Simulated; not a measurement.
```
Te Sn
1.0
     3.90470    0.00000    0.00000
     0.00000    3.90470    0.00000
     0.00000    0.00000    3.90470
Te Sn
1 1
Direct
  0.50000 0.50000 0.50000
  0.00000 0.00000 0.00000
```

Space group Pm-3m; a structure from a database of computed crystals, not necessarily the ambient phase.

Theory: Kohn-Sham DFT of a periodic cell, HSE03, built-in PAW.

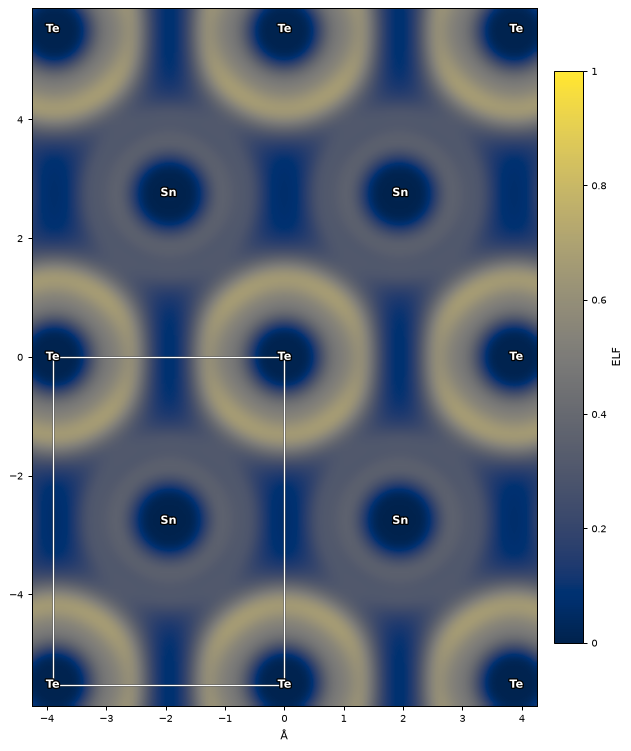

SnTe. Electron localisation function on the (11̄0) plane of the conventional cell.

Question: Read the bonding off the picture.

Answer:
- The section cuts through Te and Sn sites.
- Sn–Te (3.38 Å): the ELF peaks at about 0.65 in the valence shell of Te, 1.3 Å from its nucleus, and drops to about 0.30 between the two atoms.

Cost: a run of the HSE03 band structure behind this (2 atoms in its input) needed 95 s of wall time on 2 threads of Arm Neoverse V1, with a peak memory of 0.89 GiB. The host was shared, so the time is rough. The program was a development build.
